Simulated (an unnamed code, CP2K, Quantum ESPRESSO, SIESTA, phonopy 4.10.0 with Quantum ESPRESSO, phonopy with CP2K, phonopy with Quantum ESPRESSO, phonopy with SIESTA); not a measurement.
**PtS2 (P-3m1): frozen phonons in the unit cell**

Is this structure of PtS2 (P-3m1) stable at the zone centre, and do the programs agree?

Main program and level: Quantum ESPRESSO 7.5; DFT LDA, scalar-relativistic, plane waves, JTH PAW pseudopotentials (first level).

### 1. The structure

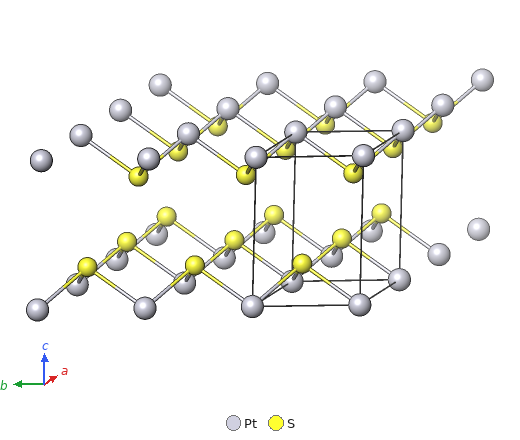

Start, viewed from a free direction; platinum light grey, sulfur yellow. 3×3×1 cells are drawn. Bonds to atoms that aren't drawn are left out. Some periodic images of atoms are drawn too.

### 2. A first look

A cheap run with smearing and empty bands tells whether the crystal has a gap, which sets the smearing width and the k meshes later on.

This step: DFT LDA, scalar-relativistic, plane waves, PAW (unnamed code).

Contents of input.yaml:

```yaml
crystal:
  lattice:
    - [3.5432, 0.0, 0.0]
    - [-1.7716, 3.06850121, 0.0]
    - [0.0, 0.0, 5.0388]
  atoms:
    - { symbol: Pt, position: [0.0, 0.0, 0.0] }
    - { symbol: S, position: [0.33333333, 0.66666667, 0.227] }
    - { symbol: S, position: [0.66666667, 0.33333333, 0.773] }
kpoints:
  mp_grid: { grid: [6, 6, 4] }
hamiltonian:
  xc: lda
scf:
  occupations: { method: gaussian, width: 0.1 }
output:
  forces: true
  stress: true
  eigenvalues: true
```

On the command line:

```sh
> dft run input.yaml --threads 4 --pin off --max-ram 9216MiB --backend cpu --events-out ev --progress --plain --runs-dir out
```

Numbers of over 12 decimals in the logs are rounded to 6 here.

The program printed:

```text
Engine: dft, x86_64-unknown-linux-gnu
Pseudopotentials: kind: paw
Pseudopotential: Pt, paw, valence charge 18, recommended cutoff 420 eV (normal), Pt.paw
Pseudopotential: S, paw, valence charge 6, recommended cutoff 420 eV (normal), S.paw
Functional definition: SPW92
  exchange = slater_x
  correlation = pw_c
Crystal: 3 atoms, lattice volume = 54.783 Å³
Basis set: ecut = 420 eV, 1043 PW (Γ)
Bands: 19, of which v1, the nominal top of the filled ones, is band 15 counted from 1 (14 counted from 0)
Symmetry: 12 space group operations
Space group: P-3m1 (ITA 164), of the structure as read, at distance tolerance 3.8e-5 Å
k-points: 24 of 144
Non-local potential: Pt, projectors of the file, l = 0: 3, l = 1: 2, l = 2: 2, l = 3: 1
Non-local potential: S, projectors of the file, l = 0: 2, l = 1: 2, l = 2: 2
PAW form: soft (Blöchl's): semilocal exchange-correlation on the pseudo side does not see the compensation charge
[...]
E_core_change = 0.770265  (= ΣΔE_core)
  E_smearing   = -0.000000  (= −TS)
  E_closure    = 0.000000  (closes the sum)
  Σ components = -13985.299439   (vs F -13985.299439, Δ=0.00e0)
--- Forces (eV/Å), atoms counted from 1 ---
  atom   1  Pt     0.00000000     0.00000000     0.00000000
  atom   2  S      0.00000000    -0.00000000     0.80864875
  atom   3  S     -0.00000000     0.00000000    -0.80864875
  max |Σ_I F_I| component: 4.63e-18 eV/Å
--- Stress (GPa, compression-positive) ---
        3.728296      -0.000000      -0.000000
       -0.000000       3.728296       0.000000
       -0.000000       0.000000       3.444913
  P = ⅓ Tr σ = 3.6338 GPa (36.338 kbar)
--- Band table (eV; the first three rows and the last of 24) ---
  k-point 0: bands = [... 11 lower, 8.9124, 9.5849, 9.5849, 10.5902, 13.1469, 13.1469, 15.3360, 16.1997]
  k-point 1: bands = [... 11 lower, 8.6565, 9.4885, 9.4885, 10.1256, 13.3803, 13.3803, 15.5452, 17.0874]
  k-point 2: bands = [... 11 lower, 8.1536, 9.3970, 9.3970, 9.8219, 13.6293, 13.6293, 16.0235, 17.8533]
  k-point 23: bands = [... 11 lower, 7.1007, 7.1469, 8.8286, 8.8286, 12.9009, 12.9009, 17.8570, 18.3557]
[key lines of the parts left out:]
SCF converged after 7 iterations
Free energy (F): -13985.299439 eV
Fermi energy:    11.141026 eV
```

The job ended after 0.53 s (4 threads of Intel Xeon Platinum 8375C at 2.90GHz (Ice Lake), shared host; peak memory 0.37 GiB; 1.4 s of CPU time).

Worked out from the results:

```
pressure          : 3.634 GPa
gap on the k-mesh : 0.8524 eV
volume per atom   : 18.26 Å³
```

A gap of 0.85 eV opens on this mesh, so the crystal is taken as an insulator; the start stands at 3.6 GPa.

### 3. The level's own cell, Quantum ESPRESSO LDA

A level has its own equilibrium cell, which is sought here; levels that aren't relaxed below take the first one's cell. Plane waves with JTH PAW potentials: the basis doesn't move with the atoms and converges with the cutoff.

This step: DFT LDA, scalar-relativistic, plane waves, JTH PAW pseudopotentials (Quantum ESPRESSO 7.5).

Contents of relax.py:

```python
import os
import numpy as np
from ase.io import read, write
from ase.calculators.espresso import Espresso, EspressoProfile
from ase.constraints import FixSymmetry
from ase.optimize import BFGS
from ase.filters import FrechetCellFilter

def calculator(label):
    return Espresso(profile=EspressoProfile(command='mpirun -n 4 pw.x -nk 4', pseudo_dir=os.path.abspath('pseudo')), directory=label,
                    pseudopotentials={'Pt': 'Pt.upf', 'S': 'S.upf'}, kpts=(9, 9, 6),
                    input_data=dict(ecutwfc=54.0, ecutrho=270.0, occupations='smearing', smearing='gaussian', degauss=0.002, conv_thr=1e-10,
                                    mixing_beta=0.7, electron_maxstep=200, tprnfor=True, tstress=True))

atoms = read('POSCAR')
atoms.set_constraint(FixSymmetry(atoms, symprec=1e-3))
atoms.calc = calculator('relax')
opt = BFGS(FrechetCellFilter(atoms), trajectory='relax.traj')
if not opt.run(fmax=0.002, steps=80):
    raise RuntimeError('relaxation not converged')
print('cell', atoms.cell.cellpar().round(4), 'volume per atom', round(atoms.get_volume() / len(atoms), 4))
```

Contents of POSCAR:

```
Pt S 
 1.0000000000000000
     3.5432000000000001    0.0000000000000000    0.0000000000000000
    -1.7716000000000001    3.0685012100000000    0.0000000000000000
     0.0000000000000000    0.0000000000000000    5.0388000000000002
 Pt  S  
   1   2
Direct
  0.0000000000000000  0.0000000000000000  0.0000000000000000
  0.3333333299999999  0.6666666699999999  0.2270000000000000
  0.6666666700000000  0.3333333299999999  0.7730000000000000
```

On the command line:

```sh
> python relax.py
```

The program printed:

```text
[banners, grids, parts of the stress and lines that vanish by symmetry left out]
[clock times left out]
Step          Energy          fmax
BFGS:    0   -11627.387757        0.859042
BFGS:    1   -11627.411992        0.590082
BFGS:    2   -11627.429928        0.168300
BFGS:    3   -11627.432006        0.190048
[...]
BFGS:   13   -11627.488020        0.010899
BFGS:   14   -11627.488039        0.000352
cell [  3.5631   3.5631   4.5324  90.      90.     120.    ] volume per atom 16.6107
```

The steps of the relaxation:

```tsv
step	energy less that of the first step (eV)	largest force (eV/Å)	volume (Å³)
1	0.0000	0.8590	54.78
2	-0.0242	0.5889	55.14
3	-0.0422	0.1574	55.60
4	-0.0442	0.1019	55.53
5	-0.0522	0.0659	54.85
6	-0.0561	0.0876	54.19
7	-0.0584	0.0354	53.62
8	-0.0600	0.0205	53.30
9	-0.0639	0.1181	52.69
10	-0.0719	0.2473	51.52
11	-0.0835	0.3387	49.84
12	-0.0931	0.2747	49.49
13	-0.0998	0.0723	49.81
14	-0.1003	0.0121	49.84
15	-0.1003	0.0004	49.83
```

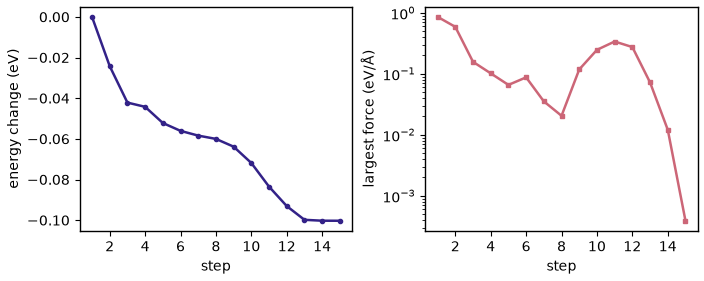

Energy and largest force along the relaxation.

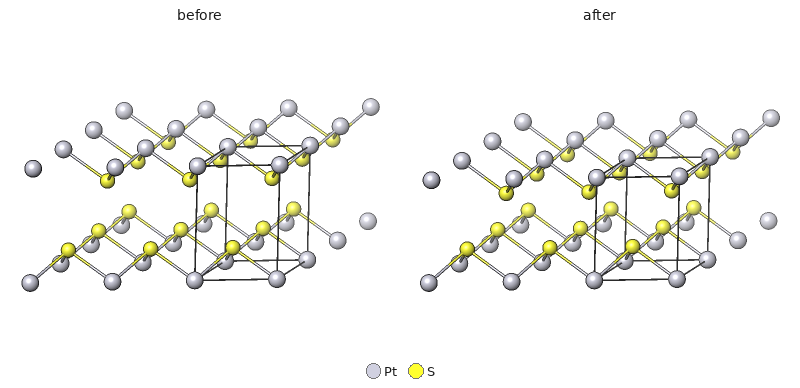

The structure before and after the relaxation, drawn at the same scale. Bonds to atoms that aren't drawn are left out.

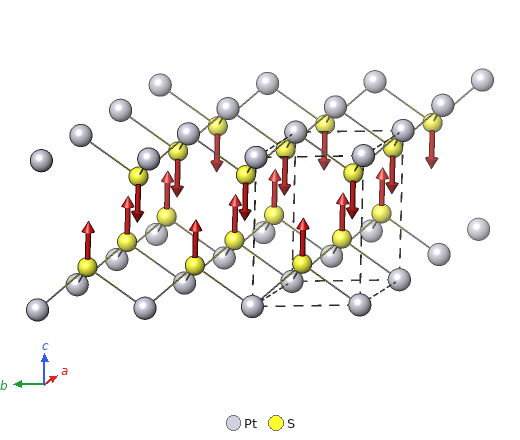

Displacements in the relaxation, exaggerated, measured against the changing cell; the longest in the cell stands for 0.16 Å. Bonds to atoms that aren't drawn are left out. 3×3×1 cells are drawn. Some periodic images of atoms are drawn too.

```tsv
conventional cell, symmetrised	before	after	change
a (Å)	3.543	3.563	+0.6 %
b (Å)	3.543	3.563	+0.6 %
c (Å)	5.039	4.532	-10.1 %
volume (Å³/atom)	18.26	16.61	-9.0 %
```

The atoms that moved most (Å, as changes of fractional coordinates times the final cell):

```tsv
atom	dx	dy	dz	length
S3	0.000	0.000	-0.161	0.161
S2	0.000	0.000	0.161	0.161
```

The relaxed structure:

```
Pt S
1.0
     3.56308    0.00000    0.00000
    -1.78154    3.08572    0.00000
     0.00000    0.00000    4.53239
Pt S
1 2
Direct
  0.00000 0.00000 0.00000
  0.33333 0.66667 0.26248
  0.66667 0.33333 0.73752
```

Numbers from this step:

```yaml
volume_per_atom: 16.61 Å³
```

The cutoff is raised for this step, since the stress converges more slowly than the forces and a low one would shrink the cell.

### 4. Forces on displaced atoms, Quantum ESPRESSO LDA (own cell)

At the zone centre all cells move alike, so single atoms of the unit cell are moved, by 0.01 Å along the few directions that symmetry leaves unlike.

Contents of forces.py:

```python
import os
import numpy as np
from ase.io import read, write
from ase.calculators.espresso import Espresso, EspressoProfile
from glob import glob

def calculator(label):
    return Espresso(profile=EspressoProfile(command='mpirun -n 4 pw.x -nk 4', pseudo_dir=os.path.abspath('pseudo')), directory=label,
                    pseudopotentials={'Pt': 'Pt.upf', 'S': 'S.upf'}, kpts=(9, 9, 6),
                    input_data=dict(ecutwfc=40.0, ecutrho=200.0, occupations='smearing', smearing='gaussian', degauss=0.002, conv_thr=1e-10,
                                    mixing_beta=0.7, electron_maxstep=200, tprnfor=True, tstress=False))

forces = []
for name in sorted(glob('POSCAR-*')):
    atoms = read(name, format='vasp')
    atoms.calc = calculator(name.replace('POSCAR', 'disp'))
    forces.append(atoms.get_forces())
    print(name, 'energy', round(atoms.get_potential_energy(), 6), 'eV  largest force', round(float(abs(forces[-1]).max()), 5), 'eV/A', flush=True)
np.save('forces.npy', np.array(forces))
```

Contents of POSCAR:

```
Pt S 
 1.0000000000000000
     3.5630773245676002    0.0000000000000000    0.0000000000000000
    -1.7815386872837995    3.0857154642900761    0.0000000000000000
     0.0000000000000000    0.0000000000000000    4.5323853999999999
 Pt  S  
   1   2
Direct
  0.0000000000000000  0.0000000000000000  0.0000000000000000
  0.3333333333333333  0.6666666666666665  0.2624788000000000
  0.6666666666666667  0.3333333333333333  0.7375212000000000
```

Contents of displace.py:

```python
import phonopy
from phonopy.interface.calculator import read_crystal_structure, write_supercells_with_displacements

cell, info = read_crystal_structure('POSCAR', interface_mode='vasp')
ph = phonopy.Phonopy(cell, supercell_matrix=[1, 1, 1], primitive_matrix='P')
ph.generate_displacements(distance=0.01)
write_supercells_with_displacements('vasp', ph.supercell, ph.supercells_with_displacements)
ph.save('phonopy_disp.yaml')
print(len(ph.supercells_with_displacements), 'displaced supercells of', len(ph.supercell), 'atoms')
```

On the command line:

```sh
> python displace.py
> python forces.py
```

The program printed:

```text
POSCAR-001 energy -11627.478193 eV  largest force 0.1472 eV/A
POSCAR-002 energy -11627.478592 eV  largest force 0.08754 eV/A
POSCAR-003 energy -11627.478543 eV  largest force 0.09432 eV/A
```

The largest force components lie between 0.088 and 0.15 eV/Å. The forces are taken at 40 Ry, well under the cutoff of the relaxation, so they carry a larger basis error.

### 5. From forces to phonons, Quantum ESPRESSO LDA (own cell)

Forces over shifts give the constants, symmetry fills in the rest, and the drift of the forces is removed so that the acoustic modes vanish at Γ.

Contents of phonons.py:

```python
import numpy as np
import phonopy

ph = phonopy.load('phonopy_disp.yaml', produce_fc=False, is_nac=False)
f = np.load('forces.npy')
ph.forces = f - f.mean(axis=1, keepdims=True)
ph.produce_force_constants()
ph.symmetrize_force_constants()
ph.run_qpoints([[0, 0, 0]])
print('THz', np.round(ph.qpoints.frequencies[0], 3))
ph.set_irreps([0, 0, 0], degeneracy_tolerance=0.05)
ph.show_irreps()
```

On the command line:

```sh
> python phonons.py
```

The program printed:

```text
THz [-0.     0.     0.     8.815  8.815  9.407  9.407  9.738 10.244]

-------------------------------
  Irreducible representations
-------------------------------
q-point: [0. 0. 0.]
Point group: -3m
Point group at q-point: -3m

Original rotation matrices:

     1         2         3         4         5         6
 --------  --------  --------  --------  --------  --------
  1  0  0  -1  0  0   0 -1  0   0  1  0  -1  1  0   1 -1  0
  0  1  0   0 -1  0   1 -1  0  -1  1  0  -1  0  0   1  0  0
  0  0  1   0  0 -1   0  0  1   0  0 -1   0  0  1   0  0 -1

     7         8         9        10        11        12
 --------  --------  --------  --------  --------  --------
  0  1  0   0 -1  0   1 -1  0  -1  1  0  -1  0  0   1  0  0
  1  0  0  -1  0  0   0 -1  0   0  1  0  -1  1  0   1 -1  0
  0  0 -1   0  0  1   0  0 -1   0  0  1   0  0 -1   0  0  1

Transformation matrix:

 1.000  0.000  0.000
 0.000  1.000  0.000
 0.000  0.000  1.000

Rotation matrices after transformation matrix:

     E         i        C3        S6        C3        S6
 --------  --------  --------  --------  --------  --------
  1  0  0  -1  0  0   0 -1  0   0  1  0  -1  1  0   1 -1  0
  0  1  0   0 -1  0   1 -1  0  -1  1  0  -1  0  0   1  0  0
  0  0  1   0  0 -1   0  0  1   0  0 -1   0  0  1   0  0 -1

    C2'       sgd       C2'       sgd       C2'       sgd
 --------  --------  --------  --------  --------  --------
  0  1  0   0 -1  0   1 -1  0  -1  1  0  -1  0  0   1  0  0
  1  0  0  -1  0  0   0 -1  0   0  1  0  -1  1  0   1 -1  0
  0  0 -1   0  0  1   0  0 -1   0  0  1   0  0 -1   0  0  1

Character table:

  1 (  -0.000): Not found. Try adjusting tolerance value in IRREPS.
    ( 3,   0.0) ( 3, 180.0) ( 0,   0.0) ( 0,   0.0) ( 0,   0.0) ( 0,   0.0)
    ( 1, 180.0) ( 1,   0.0) ( 1, 180.0) ( 1,   0.0) ( 1, 180.0) ( 1,   0.0)

  4 (   8.815): Eg
    ( 2,   0.0) ( 2,   0.0) ( 1, 180.0) ( 1, 180.0) ( 1, 180.0) ( 1, 180.0)
    ( 0,   0.0) ( 0,   0.0) ( 0,   0.0) ( 0,   0.0) ( 0,   0.0) ( 0,   0.0)

  6 (   9.407): Eu
    ( 2,   0.0) ( 2, 180.0) ( 1, 180.0) ( 1,   0.0) ( 1, 180.0) ( 1,   0.0)
    ( 0,   0.0) ( 0,   0.0) ( 0,   0.0) ( 0,   0.0) ( 0,   0.0) ( 0,   0.0)

  8 (   9.738): A2u
    ( 1,   0.0) ( 1, 180.0) ( 1,   0.0) ( 1, 180.0) ( 1,   0.0) ( 1, 180.0)
    ( 1, 180.0) ( 1,   0.0) ( 1, 180.0) ( 1,   0.0) ( 1, 180.0) ( 1,   0.0)

  9 (  10.244): A1g
    ( 1,   0.0) ( 1,   0.0) ( 1,   0.0) ( 1,   0.0) ( 1,   0.0) ( 1,   0.0)
    ( 1,   0.0) ( 1,   0.0) ( 1,   0.0) ( 1,   0.0) ( 1,   0.0) ( 1,   0.0)
```

Worked out from the results:

| Quantity | Value |
| --- | --- |
| highest optical zone-centre mode (no LO-TO term) | 341.7 cm⁻¹ |
| lowest optical zone-centre mode | 294.1 cm⁻¹ |

No LO-TO term; unit eigenvectors of the mass-weighted matrix. Modes at Γ, with each element's share of the kinetic energy:

```tsv
mode	frequency (cm⁻¹)	Pt %	S %
1	0.0	75	25
2	0.0	75	25
3	0.0	75	25
4	294.0	0	100
5	294.0	0	100
6	313.8	25	75
7	313.8	25	75
8	324.8	25	75
9	341.7	0	100
```

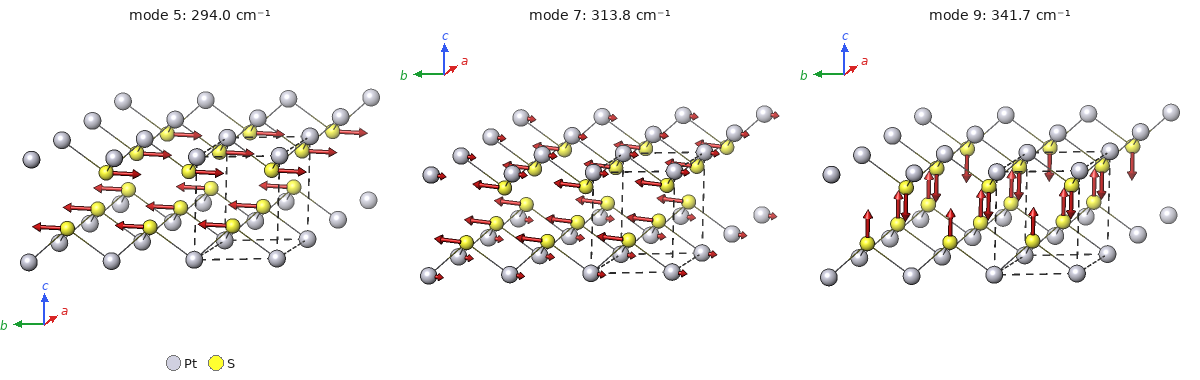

Displacement patterns of modes 5, 7 and 9 at Γ; arrows are exaggerated. Bonds to atoms that aren't drawn are left out. 3×3×1 cells are drawn. Some periodic images of atoms are drawn too.

The lowest optical mode at Γ lies at 294 cm⁻¹.

### 6. Relaxing the cell, SIESTA LDA SZP

A level has its own equilibrium cell, which is sought here; levels that aren't relaxed below take the first one's cell. Strictly confined atomic orbitals (SZP) keep the basis small; forces then carry an error of the basis and a ripple from the real-space grid.

This step: DFT LDA, numerical atomic orbitals (SZP), PseudoDojo norm-conserving pseudopotentials converted to PSML (SIESTA 5.4.2).

Contents of relax.py:

```python
import os
import numpy as np
from ase.io import read, write
from ase.units import Rydberg
from ase.calculators.siesta import Siesta
from ase.calculators.siesta.parameters import Species
from ase.constraints import FixSymmetry
from ase.optimize import BFGS
from ase.filters import FrechetCellFilter

def calculator(label):
    return Siesta(label='siesta', directory=label, command='mpirun -n 4 siesta < PREFIX.fdf > PREFIX.out', xc='PW92', basis_set='SZP',
                  energy_shift=0.005 * Rydberg, mesh_cutoff=800 * Rydberg, spin='non-polarized', pseudo_path=os.path.abspath('pseudo'), symlink_pseudos=True,
                  species=[Species(symbol=e, basis_set='SZP', pseudopotential=e + '.psml') for e in ['Pt', 'S']],
                  fdf_arguments={'kgrid.MonkhorstPack': ['9 0 0 0.0', '0 9 0 0.0', '0 0 6 0.0'], 'SCF.DM.Tolerance': 1e-6, 'MaxSCFIterations': 200, 'SCF.MustConverge': True,
                                 'ElectronicTemperature': '0.01 eV', 'SCF.Mixer.Weight': 0.2, 'SCF.Mixer.History': 8, 'Diag.ParallelOverK': True,
                                 'Grid.CellSampling': ['0.5 0.5 0.0', '0.5 0.0 0.5', '0.0 0.5 0.5']})

atoms = read('POSCAR')
atoms.set_constraint(FixSymmetry(atoms, symprec=1e-3))
atoms.calc = calculator('relax')
opt = BFGS(FrechetCellFilter(atoms), trajectory='relax.traj')
if not opt.run(fmax=0.002, steps=80):
    raise RuntimeError('relaxation not converged')
print('cell', atoms.cell.cellpar().round(4), 'volume per atom', round(atoms.get_volume() / len(atoms), 4))
```

POSCAR is that of step 4.

On the command line:

```sh
> python relax.py
```

The program printed:

```text
[clock times left out]
Step          Energy          fmax
BFGS:    0    -4157.563363        0.702186
BFGS:    1    -4157.578850        0.475177
BFGS:    2    -4157.590074        0.125497
BFGS:    3    -4157.591142        0.149972
BFGS:    4    -4157.594386        0.178338
BFGS:    5    -4157.595584        0.141590
[...]
BFGS:   10    -4157.598645        0.045663
BFGS:   11    -4157.598788        0.012238
BFGS:   12    -4157.598801        0.001603
cell [  3.5741   3.5741   4.4417  90.      90.     120.    ] volume per atom 16.3796
```

Step by step:

```tsv
step	energy less that of the first step (eV)	largest force (eV/Å)	volume (Å³)
1	0.0000	0.7022	49.83
2	-0.0155	0.4745	50.08
3	-0.0267	0.1121	50.39
4	-0.0278	0.0668	50.34
5	-0.0310	0.0491	49.95
6	-0.0322	0.0559	49.65
7	-0.0328	0.0207	49.45
8	-0.0331	0.0073	49.37
9	-0.0338	0.0446	49.24
10	-0.0347	0.0632	49.12
11	-0.0353	0.0406	49.07
12	-0.0354	0.0121	49.11
13	-0.0354	0.0013	49.14
```

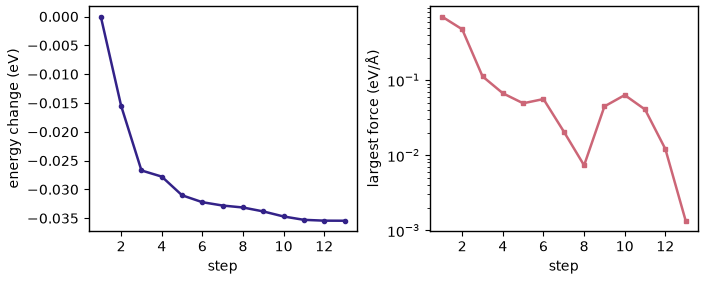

Energy and largest force along the relaxation.

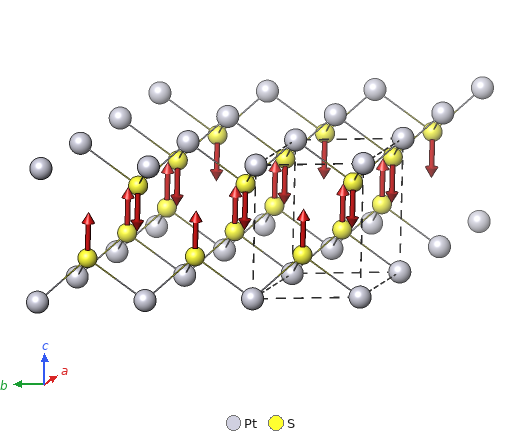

Displacements in the relaxation, exaggerated, measured against the changing cell; the longest in the cell stands for 0.06 Å. Bonds to atoms that aren't drawn are left out. 3×3×1 cells are drawn. Some periodic images of atoms are drawn too.

```tsv
conventional cell, symmetrised	before	after	change
a (Å)	3.563	3.574	+0.3 %
b (Å)	3.563	3.574	+0.3 %
c (Å)	4.532	4.442	-2.0 %
volume (Å³/atom)	16.61	16.38	-1.4 %
```

The atoms that moved most (Å, as changes of fractional coordinates times the final cell):

```tsv
atom	dx	dy	dz	length
S2	0.000	0.000	0.057	0.057
S3	0.000	0.000	-0.057	0.057
```

The relaxed structure:

```cif
data_structure
_symmetry_space_group_name_H-M 'P 1'
_symmetry_Int_Tables_number 1
_cell_length_a 3.5741
_cell_length_b 3.5741
_cell_length_c 4.4417
_cell_angle_alpha 90.000
_cell_angle_beta 90.000
_cell_angle_gamma 120.000
_cell_volume 49.14
loop_
_atom_site_label
_atom_site_type_symbol
_atom_site_fract_x
_atom_site_fract_y
_atom_site_fract_z
_atom_site_occupancy
Pt1 Pt 0.00000 0.00000 0.00000 1
S2 S 0.33333 0.66667 0.27535 1
S3 S 0.66667 0.33333 0.72465 1
```

Worked out from the results:

| Item | Value |
| --- | --- |
| volume per atom | 16.38 Å³ |

Its volume is 1.4 % below that of the first level.

(Part 1 of 3 ends here.)

[Host names and launcher messages were left out of these logs when they were recorded.]

[Logs are printed without paths, hosts, clocks, repeated set-up lines and the standing remarks that a program may print on its own settings, such as how far it seeks lower states.]

[Hosts, paths, dates, database ids (printed as entryN), source tags and the programs' standing remarks are cut or masked in the printed files.]
